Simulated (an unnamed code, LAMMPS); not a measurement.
# Static equation of state of glassy CaAl2SiO6 (110 atoms)

Density of this cell: 2.81 g/cm³. The cell holds 110 atoms: 22 Al, 11 Ca, 66 O and 11 Si. Its edges and angles: a = 11.010 Å, b = 11.304 Å, c = 11.398 Å, α = 89.7°, β = 89.5°, γ = 88.9°. The starting structure: 110 atoms (22 Al, 11 Ca, 66 O, 11 Si) placed at random at 2.9 g/cm³, melted at 4500 K for 20 ps at fixed volume with the Morse and Coulomb pair potential with partial charges (Pedone, Malavasi, Menziani, Cormack and Segre, J. Phys. Chem. B 110, 11780 (2006)). Quenched from 4500 K to 300 K at 10 K/ps and fixed volume, held 20 ps at zero pressure.

Calculated with the unnamed code: Kohn-Sham DFT, PBE, PAW (set soft_2), plane waves; cutoff 420 eV, Γ point, fermi-dirac smearing of 0.05 eV. Cell and atoms were relaxed first, to V0 = 12.892 Å³ an atom at a residual P0 = 0.011 GPa. The cell was then scaled evenly, and the atoms were relaxed at each volume.

| volume (Å³/atom) | pressure (GPa) |
| --- | --- |
| 11.603 | 7.514 |
| 12.119 | ? |
| 12.506 | 2.334 |
| 13.279 | -1.700 |
| 13.666 | -3.539 |

Task: Fit the third-order Birch–Murnaghan equation to the rows given and interpolate to the withheld row.

Worked fit:

Take the Eulerian strain f = ½[(V0/V)^(2/3) − 1] and the normalised pressure F = (P − P0) / [3f(1 + 2f)^(5/2)]. The third-order Birch–Murnaghan equation is then the line F = B0 + (3/2)B0(B′ − 4) f, so u = f and v = F.

```
      u = f  v = F (GPa)
  0.0363825      57.6702
  0.0102566      71.7579
-0.00975637      61.4107
 -0.0190506      68.4425
```

With n = 4: mean u = 0.00445804, mean v = 64.8203, Σ(u − ū)² = 0.0018075, Σ(u − ū)(v − v̄) = -0.22472. Slope b = -0.22472 / 0.0018075 = -124.33; intercept a = v̄ − b ū = 65.375.

So B0 = a = 65.4 GPa and B′ = 4 + 2b/(3a) = 2.73. At the withheld volume f = 0.02106, F = a + b f = 62.76 GPa, and P = P0 + 3f(1 + 2f)^(5/2) F.

Prediction at 12.119: 4.406 GPa. The run gave 4.947 GPa, so the fit is low by 0.54 GPa (11 % of the value).

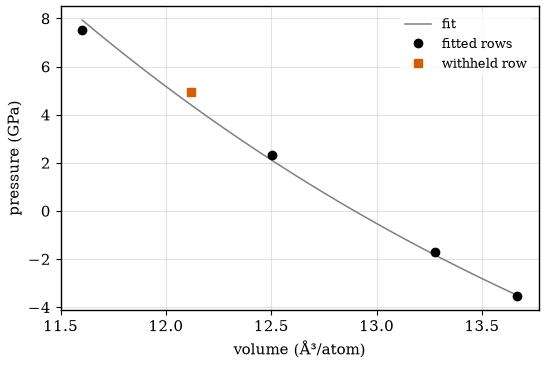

The fit, the rows that it rests on and the withheld row.

The series isn't one smooth equation of state: even a line fitted to all rows, the withheld one included, misses F by up to 10.7 %, the count of bonds changes along the series and an atom moves over 0.5 Å in some relaxation. B0 and B′ are then only the numbers of this fit, not moduli of the material. Among the rows given, the largest miss of the fit is at 11.603, by 0.41 GPa (3.7 % of the range of the table).

Limits: Static cells at zero temperature; the cell shape is held. The program notes that the SCF threshold of these relaxations is loose for the stress. The quench rate of 10 K/ps is many orders above laboratory rates, so the cell is likely richer in defects and strain than a real sample. The network of bonds at the start is that of the classical potential that made the cell, and needn't be the one that DFT or experiment would give. Only the Γ point is sampled, in a cell whose shortest periodic width is 11 Å.

Measured cost of this study's runs, whether or not they are used above (unnamed code, PBE, CaAl2SiO6, 110 atoms, k-mesh 1×1×1, cutoff 420 eV), all on 4 threads of Intel Xeon Platinum 8375C at 2.90GHz (Ice Lake), shared host:

| run | runs | wall time |
| --- | --- | --- |
| SCF and DOS | 1 | 25 s |
| relaxation of atoms | 5 | 2.4 to 6.4 min each |

[Logs are printed without paths, hosts, clocks, repeated set-up lines and the standing remarks that a program may print on its own settings, such as how far it seeks lower states.]

[Hosts, paths, dates, database ids (printed as entryN), source tags and the programs' standing remarks are cut or masked in the printed files.]
